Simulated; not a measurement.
**Run report: BePd, molecular dynamics (part 1 of 2)**

System: BePd (4 atoms in the cell).
Method: DFT, r2SCAN, PAW with the program's default frozen-core files, scalar-relativistic, no spin polarisation.

The structure derives from an entry of the Crystallography Open Database. It belongs to a series of runs on one base structure; here: 15 steps of 2.0 fs from 300 K.

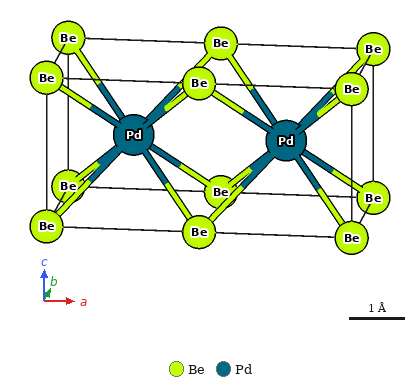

Figure 1. The input geometry (ball-and-stick view of the cell of the calculation, seen at an oblique angle). An atom can appear more than once, as a periodic image.

Input:
```yaml
crystal:
  lattice:
    - [5.626, 0.0, 0.0]
    - [0.0, 2.813, 0.0]
    - [0.0, 0.0, 2.813]
  atoms:
    - { symbol: Be, position: [0.0, 0.0, 0.0] }
    - { symbol: Be, position: [0.5, 0.0, 0.0] }
    - { symbol: Pd, position: [0.25, 0.5, 0.5] }
    - { symbol: Pd, position: [0.75, 0.5, 0.5] }
kpoints:
  mp_grid: { grid: [4, 7, 7] }
scf:
  occupations: { method: fermi_dirac, width: 0.08 }
hamiltonian:
  xc: r2scan
  pseudopotentials: { kind: paw }
output:
  forces: true
  stress: true
md:
  timestep: 2.0
  n_steps: 15
  ensemble: nve
  temperature: 300
  initial_velocities: maxwell_boltzmann
  seed: 506463
```

Run as:
```bash
dft run input.yaml --threads 2 --pin off --max-ram 4096MiB --backend cpu --events-out ev --progress --plain --runs-dir out
```

What the program printed:
```
Warning: md: disabling space-group detection — thermal motion breaks the input geometry's symmetry, so no spatial operation reduces the k-mesh or symmetrises the density; time reversal is kept, so that k and −k are solved as one point where they differ and the mesh holds both, and exact exchange and, on two spinor components, a DFT+U term hold to it where the run has them: on two components no moment then forms, and a state that bears one, which a typed moment (crystal.atoms[].spin; refused beside efield: under a hybrid functional) reaches, can lie lower, under hf by electronvolts; crystal.symmetry.detect: false (a key that needs symmetry detection or time reversal refuses this as the deck is read) with time_reversal: false beside it drops time reversal too
Warning: output.stress: scf.convergence.dr2_threshold = 4e-9 eV (the default of an md: trajectory) is looser than the 4e-10 eV advised for a printed stress (1e-10 eV for each atom of the cell: 4). What an SCF threshold leaves in a stress goes as its square root, and in the free energy as the threshold itself, and one threshold admits the most on a small cell: of the crystals measured, under no hybrid functional and no lock of the moments, on runs that ended without the residual-converged pass, on stresses that held no estimate of that error, the worst erred by over 100 MPa in a component at 1e-7 eV an atom and by under 5 at 1e-10. Set scf.convergence.dr2_threshold to 4e-10 eV or tighter. The threshold is an SCF's pass mark: one that does not reach it within its budget of iterations ends unconverged, or closes short of it on a stop that the run arms, and scf.convergence.dr2_threshold's page says what that costs each kind of run
Engine: dft, aarch64-unknown-linux-gnu
Pseudopotentials: kind: paw
Pseudopotential: Be, paw, valence charge 2, recommended cutoff 500 eV (meta_gga), Be.paw
Pseudopotential: Pd, paw, valence charge 18, recommended cutoff 500 eV (meta_gga), Pd.paw
Functional definition: r2SCAN
  parameter k0 = 0.174
  parameter k1 = 0.065
  parameter a1 = 4.9479
  exchange = r2scan_x(k0 = k0, k1 = k1, a1 = a1)
  correlation = r2scan_c
Crystal: 4 atoms, lattice volume = 44.518 Å³
Basis set: ecut = 500 eV, 1173 PW (Γ), exchange–correlation on 180×96×96 points (64 copies of the dense FFT grid, shifted against one another)
Bands: 24, of which v1, the nominal top of the filled ones, is band 20 counted from 1 (19 counted from 0)
Symmetry: 1 space group operations
k-points: 99 of 196 (time reversal used)
Non-local potential: Be, projectors of the file, l = 0: 2, l = 1: 2, l = 2: 1
Non-local potential: Pd, projectors of the file, l = 0: 2, l = 1: 2, l = 2: 2, l = 3: 1
PAW form: soft (Blöchl's): semilocal exchange-correlation on the pseudo side does not see the compensation charge
PAW frozen core: Be, regenerated for the run's functional (the file was generated under x = pbe(κ = 0.804, μ = 0.2195149727645171), c = pbe(β = 0.06672455060314922))
PAW frozen core: Pd, regenerated for the run's functional (the file was generated under x = pbe(κ = 0.804, μ = 0.2195149727645171), c = pbe(β = 0.06672455060314922))
PAW one-centre angular grid: Be, 302 points (default); XC on 255 of its mesh's 2635 points in the sphere
PAW one-centre angular grid: Pd, 590 points (default); XC on 160 Gauss nodes
Initial density: superposition of atomic densities (neutral atoms: chi_scale 0, normalization atom), corrected by the library's trained network
Initial wavefunctions: pseudopotential atomic-orbital guess
Functional: x = r2scan, c = r2scan; τ floored in thin density (d = 2e-4 eV/Å³)
SCF iter   1: F=—  HF=-14160.427525 eV  |F-HF|=—  |Δ(HF+E_count)|=         —  Δρ=1.35e-2  dr2=5.42e-2  dr2_τ=5.08e-2  ethr=1.77e-3  ⟨swp⟩=5.4  Hψ=10349  notcnv=0
preconditioner: auto → Kerker (q_TF=auto, 2.680 Å⁻¹)  [metal: Δε(μ)=0.125 eV  Ē_g=8.650 eV  σ=0.080 eV  W_gap=0.35  n_scr=16 (ndim 8)  ℏωp=27.3 eV  f_vac=0.000  D(μ)=1.50/eV (n_scr^D=8)]
SCF iter   2: F=—  HF=-14160.484767 eV  |F-HF|=—  |Δ(HF+E_count)|=   5.72e-2  Δρ=6.79e-3  dr2=9.14e-3  dr2_τ=1.06e-3  ethr=1.36e-4  ⟨swp⟩=2.0  Hψ=4723  notcnv=0
SCF iter   3: F=—  HF=-14160.482765 eV  |F-HF|=—  |Δ(HF+E_count)|=   2.00e-3  Δρ=2.35e-3  dr2=2.24e-3  dr2_τ=1.28e-4  ethr=2.28e-5  ⟨swp⟩=2.0  Hψ=4243  notcnv=0
SCF iter   4: F=—  HF=-14160.482324 eV  |F-HF|=—  |Δ(HF+E_count)|=   4.41e-4  Δρ=4.72e-4  dr2=7.32e-5  dr2_τ=1.04e-5  ethr=5.59e-6  ⟨swp⟩=2.0  Hψ=3421  notcnv=0
SCF iter   5: F=—  HF=-14160.482325 eV  |F-HF|=—  |Δ(HF+E_count)|=   4.60e-7  Δρ=1.59e-4  dr2=9.34e-6  dr2_τ=2.51e-7  ethr=1.83e-7  ⟨swp⟩=2.1  Hψ=3209  notcnv=0
SCF iter   6: F=—  HF=-14160.482319 eV  |F-HF|=—  |Δ(HF+E_count)|=   5.84e-6  Δρ=4.10e-5  dr2=5.59e-7  dr2_τ=2.04e-8  ethr=2.34e-8  ⟨swp⟩=2.6  Hψ=3841  notcnv=0
SCF iter   7: F=—  HF=-14160.482319 eV  |F-HF|=—  |Δ(HF+E_count)|=   5.76e-7  Δρ=2.53e-5  dr2=3.66e-7  dr2_τ=2.93e-8  ethr=1.40e-9  ⟨swp⟩=2.6  Hψ=4168  notcnv=0
SCF iter   8: F=—  HF=-14160.482319 eV  |F-HF|=—  |Δ(HF+E_count)|=   3.87e-8  Δρ=5.51e-6  dr2=8.83e-9  dr2_τ=4.93e-10  ethr=9.16e-10  ⟨swp⟩=2.2  Hψ=3292  notcnv=0
SCF iter   9: F=-14160.482319 eV  HF=-14160.482319 eV  |F-HF|=2.67e-10  |Δ(HF+E_count)|=   6.33e-9  Δρ=1.58e-6  dr2=8.08e-10  dr2_τ=4.27e-11  ethr=1.00e-11  ⟨swp⟩=4.0  Hψ=7874  notcnv=0
SCF 1 converged in 9 iterations: F = -14160.482319 eV  dr2 = 8.08e-10
  greatest PAW one-centre occupation: 1.003 electrons in one spin orbital (limit 2), on the Pd atom at site 2 (counted from 0), in its partial waves of l = 0
md step     0: t =     0.00 fs  T =   300.0 K  F+E_penalty+E_count = -14160.48231946 eV  E_kin = 0.116334 eV  conserved = -14160.36598546 eV  P_inst = 0.2964 GPa  (9 SCF iters)
Initial density: handed on by an earlier stage of this run
Initial wavefunctions: those handed on with the density
iter 1 solved again at ethr=2.50e-6 eV; its pass at ethr=3.10e-3 eV (dr2=1.00e-3 eV) is discarded
SCF iter   1: F=—  HF=-14160.478499 eV  |F-HF|=—  |Δ(HF+E_count)|=         —  Δρ=1.19e-3  dr2=9.09e-4  dr2_τ=3.87e-3  ethr=2.50e-6  ⟨swp⟩=2.0  Hψ=11410  notcnv=0
preconditioner: auto → Kerker (q_TF=auto, 2.680 Å⁻¹)  [metal: Δε(μ)=0.066 eV  Ē_g=8.597 eV  σ=0.080 eV  W_gap=0.19  n_scr=16 (ndim 8)  ℏωp=27.3 eV  f_vac=0.000  D(μ)=1.62/eV (n_scr^D=16)]
SCF iter   2: F=—  HF=-14160.480536 eV  |F-HF|=—  |Δ(HF+E_count)|=   2.04e-3  Δρ=7.65e-4  dr2=3.53e-4  dr2_τ=9.37e-6  ethr=2.27e-6  ⟨swp⟩=2.0  Hψ=3604  notcnv=0
SCF iter   3: F=—  HF=-14160.480483 eV  |F-HF|=—  |Δ(HF+E_count)|=   5.25e-5  Δρ=2.50e-4  dr2=3.15e-5  dr2_τ=2.26e-6  ethr=8.82e-7  ⟨swp⟩=2.3  Hψ=3455  notcnv=0
SCF iter   4: F=—  HF=-14160.480473 eV  |F-HF|=—  |Δ(HF+E_count)|=   9.67e-6  Δρ=1.15e-4  dr2=5.78e-6  dr2_τ=1.50e-7  ethr=7.87e-8  ⟨swp⟩=2.5  Hψ=3561  notcnv=0
SCF iter   5: F=—  HF=-14160.480472 eV  |F-HF|=—  |Δ(HF+E_count)|=   1.82e-6  Δρ=7.87e-5  dr2=3.30e-6  dr2_τ=2.60e-7  ethr=1.45e-8  ⟨swp⟩=2.9  Hψ=3737  notcnv=0
SCF iter   6: F=—  HF=-14160.480476 eV  |F-HF|=—  |Δ(HF+E_count)|=   4.84e-6  Δρ=2.26e-5  dr2=2.89e-7  dr2_τ=1.03e-8  ethr=8.24e-9  ⟨swp⟩=2.2  Hψ=3398  notcnv=0
SCF iter   7: F=—  HF=-14160.480476 eV  |F-HF|=—  |Δ(HF+E_count)|=   1.08e-8  Δρ=7.92e-6  dr2=2.36e-8  dr2_τ=1.36e-9  ethr=7.23e-10  ⟨swp⟩=2.5  Hψ=3587  notcnv=0
SCF iter   8: F=—  HF=-14160.480476 eV  |F-HF|=—  |Δ(HF+E_count)|=  8.00e-11  Δρ=3.23e-6  dr2=4.04e-9  dr2_τ=2.09e-10  ethr=5.90e-11  ⟨swp⟩=2.6  Hψ=3773  notcnv=0
SCF iter   9: F=-14160.480476 eV  HF=-14160.480476 eV  |F-HF|=3.82e-11  |Δ(HF+E_count)|=  1.55e-10  Δρ=6.41e-7  dr2=2.15e-10  dr2_τ=1.47e-11  ethr=1.00e-11  ⟨swp⟩=4.0  Hψ=7810  notcnv=0
SCF 2 converged in 9 iterations: F = -14160.480476 eV  dr2 = 2.15e-10
  greatest PAW one-centre occupation: 1.003 electrons in one spin orbital (limit 2), on the Pd atom at site 3 (counted from 0), in its partial waves of l = 0
md step     1: t =     2.00 fs  T =   295.3 K  F+E_penalty+E_count = -14160.48047645 eV  E_kin = 0.114498 eV  conserved = -14160.36597838 eV  P_inst = 0.3138 GPa  (9 SCF iters)
[... from here on the SCF iterations and repeated set-up lines of each step are left out, up to the last step ...]
SCF 3 converged in 9 iterations: F = -14160.475072 eV  dr2 = 1.78e-10
md step     2: t =     4.00 fs  T =   281.4 K  F+E_penalty+E_count = -14160.47507199 eV  E_kin = 0.109117 eV  conserved = -14160.36595516 eV  P_inst = 0.3648 GPa  (9 SCF iters)
SCF 4 converged in 9 iterations: F = -14160.466488 eV  dr2 = 1.65e-10
md step     3: t =     6.00 fs  T =   259.4 K  F+E_penalty+E_count = -14160.46648770 eV  E_kin = 0.100571 eV  conserved = -14160.36591691 eV  P_inst = 0.4454 GPa  (9 SCF iters)
SCF 5 converged in 9 iterations: F = -14160.455347 eV  dr2 = 1.62e-10
md step     4: t =     8.00 fs  T =   230.8 K  F+E_penalty+E_count = -14160.45534698 eV  E_kin = 0.089481 eV  conserved = -14160.36586582 eV  P_inst = 0.5495 GPa  (9 SCF iters)
SCF 6 converged in 4 iterations: F = -14160.442478 eV  dr2 = 2.44e-10
md step     5: t =    10.00 fs  T =   197.7 K  F+E_penalty+E_count = -14160.44247768 eV  E_kin = 0.076672 eV  conserved = -14160.36580541 eV  P_inst = 0.6692 GPa  (4 SCF iters)
SCF 7 converged in 2 iterations: F = -14160.428855 eV  dr2 = 2.01e-9
md step     6: t =    12.00 fs  T =   162.8 K  F+E_penalty+E_count = -14160.42885500 eV  E_kin = 0.063115 eV  conserved = -14160.36574024 eV  P_inst = 0.7953 GPa  (2 SCF iters)
SCF 8 converged in 3 iterations: F = -14160.415527 eV  dr2 = 4.76e-10
md step     7: t =    14.00 fs  T =   128.6 K  F+E_penalty+E_count = -14160.41552714 eV  E_kin = 0.049851 eV  conserved = -14160.36567571 eV  P_inst = 0.9180 GPa  (3 SCF iters)
SCF 9 converged in 2 iterations: F = -14160.403527 eV  dr2 = 3.00e-9
md step     8: t =    16.00 fs  T =    97.8 K  F+E_penalty+E_count = -14160.40352690 eV  E_kin = 0.037909 eV  conserved = -14160.36561766 eV  P_inst = 1.0281 GPa  (2 SCF iters)
SCF 10 converged in 3 iterations: F = -14160.393777 eV  dr2 = 1.04e-9
md step     9: t =    18.00 fs  T =    72.7 K  F+E_penalty+E_count = -14160.39377746 eV  E_kin = 0.028205 eV  conserved = -14160.36557199 eV  P_inst = 1.1174 GPa  (3 SCF iters)
SCF 11 converged in 8 iterations: F = -14160.387004 eV  dr2 = 9.96e-10
md step    10: t =    20.00 fs  T =    55.3 K  F+E_penalty+E_count = -14160.38700360 eV  E_kin = 0.021460 eV  conserved = -14160.36554355 eV  P_inst = 1.1794 GPa  (8 SCF iters)
SCF 12 converged in 3 iterations: F = -14160.383660 eV  dr2 = 1.19e-9
md step    11: t =    22.00 fs  T =    46.7 K  F+E_penalty+E_count = -14160.38365986 eV  E_kin = 0.018125 eV  conserved = -14160.36553498 eV  P_inst = 1.2102 GPa  (3 SCF iters)
SCF 13 converged in 3 iterations: F = -14160.383887 eV  dr2 = 1.35e-10
md step    12: t =    24.00 fs  T =    47.3 K  F+E_penalty+E_count = -14160.38388682 eV  E_kin = 0.018340 eV  conserved = -14160.36554662 eV  P_inst = 1.2084 GPa  (3 SCF iters)
SCF 14 converged in 3 iterations: F = -14160.387502 eV  dr2 = 7.01e-10
md step    13: t =    26.00 fs  T =    56.5 K  F+E_penalty+E_count = -14160.38750197 eV  E_kin = 0.021925 eV  conserved = -14160.36557680 eV  P_inst = 1.1755 GPa  (3 SCF iters)
SCF 15 converged in 3 iterations: F = -14160.394026 eV  dr2 = 7.45e-10
md step    14: t =    28.00 fs  T =    73.2 K  F+E_penalty+E_count = -14160.39402617 eV  E_kin = 0.028404 eV  conserved = -14160.36562196 eV  P_inst = 1.1156 GPa  (3 SCF iters)
iter 1 solved again at ethr=6.42e-7 eV; its pass at ethr=3.10e-3 eV (dr2=2.57e-4 eV) is discarded
SCF iter   1: F=—  HF=-14160.402167 eV  |F-HF|=—  |Δ(HF+E_count)|=         —  Δρ=6.39e-4  dr2=2.48e-4  dr2_τ=1.14e-3  ethr=6.42e-7  ⟨swp⟩=2.0  Hψ=11538  notcnv=0
preconditioner: auto → Kerker (q_TF=auto, 2.680 Å⁻¹)  [metal: Δε(μ)=0.068 eV  Ē_g=8.594 eV  σ=0.080 eV  W_gap=0.20  n_scr=16 (ndim 8)  ℏωp=27.3 eV  f_vac=0.000  D(μ)=1.65/eV (n_scr^D=16)]
SCF iter   2: F=—  HF=-14160.402755 eV  |F-HF|=—  |Δ(HF+E_count)|=   5.88e-4  Δρ=4.13e-4  dr2=9.61e-5  dr2_τ=2.62e-6  ethr=6.20e-7  ⟨swp⟩=2.0  Hψ=3629  notcnv=0
SCF iter   3: F=—  HF=-14160.402743 eV  |F-HF|=—  |Δ(HF+E_count)|=   1.24e-5  Δρ=1.36e-4  dr2=9.00e-6  dr2_τ=7.46e-7  ethr=2.40e-7  ⟨swp⟩=2.4  Hψ=3507  notcnv=0
SCF iter   4: F=—  HF=-14160.402741 eV  |F-HF|=—  |Δ(HF+E_count)|=   1.64e-6  Δρ=6.34e-5  dr2=1.60e-6  dr2_τ=3.66e-8  ethr=2.25e-8  ⟨swp⟩=2.4  Hψ=3546  notcnv=0
SCF iter   5: F=—  HF=-14160.402741 eV  |F-HF|=—  |Δ(HF+E_count)|=   3.55e-7  Δρ=3.91e-5  dr2=7.18e-7  dr2_τ=5.77e-8  ethr=4.00e-9  ⟨swp⟩=2.6  Hψ=3580  notcnv=0
SCF iter   6: F=—  HF=-14160.402741 eV  |F-HF|=—  |Δ(HF+E_count)|=   7.64e-8  Δρ=1.33e-5  dr2=9.96e-8  dr2_τ=3.67e-9  ethr=1.80e-9  ⟨swp⟩=2.4  Hψ=3492  notcnv=0
SCF iter   7: F=—  HF=-14160.402741 eV  |F-HF|=—  |Δ(HF+E_count)|=   3.65e-9  Δρ=4.34e-6  dr2=6.64e-9  dr2_τ=3.47e-10  ethr=2.49e-10  ⟨swp⟩=2.3  Hψ=3584  notcnv=0
SCF iter   8: F=-14160.402741 eV  HF=-14160.402741 eV  |F-HF|=4.95e-10  |Δ(HF+E_count)|=  3.44e-10  Δρ=1.61e-6  dr2=1.14e-9  dr2_τ=7.66e-11  ethr=1.00e-11  ⟨swp⟩=4.0  Hψ=7954  notcnv=0
SCF 16 converged in 8 iterations: F = -14160.402741 eV  dr2 = 1.14e-9
md step    15: t =    30.00 fs  T =    95.6 K  F+E_penalty+E_count = -14160.40274086 eV  E_kin = 0.037064 eV  conserved = -14160.36567701 eV  P_inst = 1.0350 GPa  (8 SCF iters)
iter 1 solved again at ethr=2.84e-12 eV; its pass at ethr=3.10e-3 eV (dr2=1.14e-9 eV) is discarded
SCF iter   1: F=—  HF=-14160.402741 eV  |F-HF|=—  |Δ(HF+E_count)|=         —  Δρ=1.61e-6  dr2=1.14e-9  dr2_τ=7.67e-11  ethr=2.84e-12  ⟨swp⟩=1.0  Hψ=9435  notcnv=0
preconditioner: auto → Kerker (q_TF=auto, 2.680 Å⁻¹)  [metal: Δε(μ)=0.068 eV  Ē_g=8.595 eV  σ=0.080 eV  W_gap=0.20  n_scr=16 (ndim 8)  ℏωp=27.3 eV  f_vac=0.000  D(μ)=1.64/eV (n_scr^D=16)]
SCF iter   2: F=-14160.402741 eV  HF=-14160.402741 eV  |F-HF|=6.18e-11  |Δ(HF+E_count)|=  1.64e-11  Δρ=8.91e-7  dr2=3.56e-10  dr2_τ=2.08e-11  ethr=2.84e-12  ⟨swp⟩=3.1  Hψ=6779  notcnv=0
SCF 17 converged in 2 iterations: F = -14160.402741 eV  dr2 = 3.56e-10
```

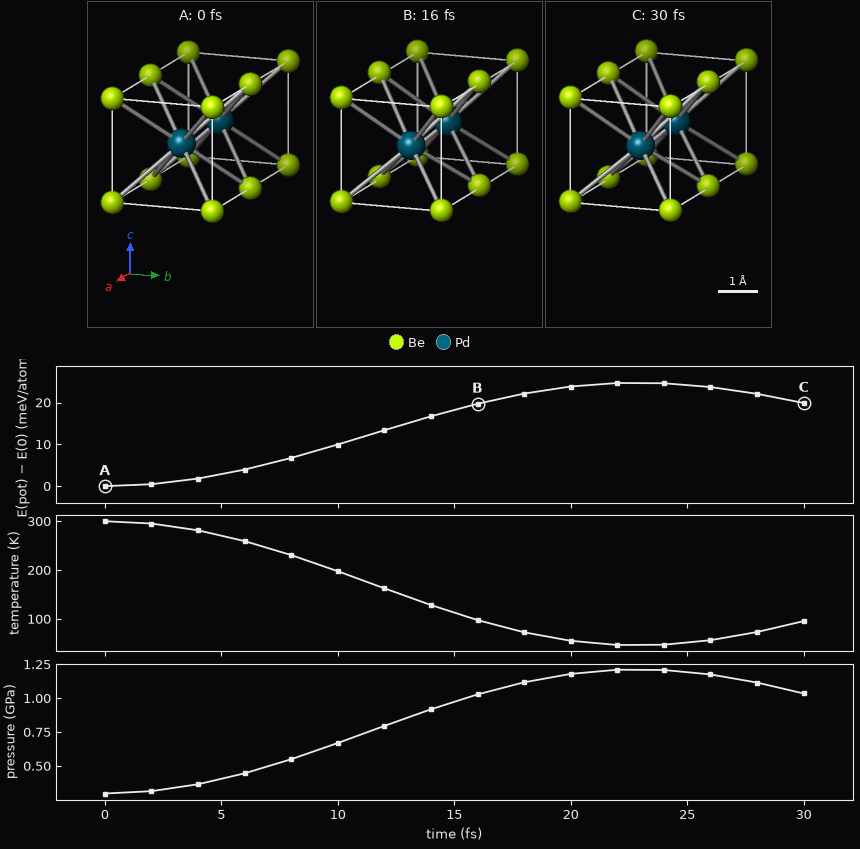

Figure 2. Frames of the molecular dynamics (ball-and-stick, simulation cell, seen slightly off an axis) above the curves, on which the letters mark them. The trajectory kept here has 16 frames over 30 fs. The temperature starts at 300 K, ranges from 47 to 300 K and averages 68 K over the second half. The potential energy ends 19.9 meV/atom above its first value. The conserved quantity stays within 0.11 meV/atom. With the common drift removed, the root-mean-square displacement is 0.06 Å.

The run behind this (4 atoms in its input) needed 3.4 min of wall time on 2 threads of Arm Neoverse V1, with a peak memory of 0.61 GiB. The host was shared with other jobs. The program was a development build.
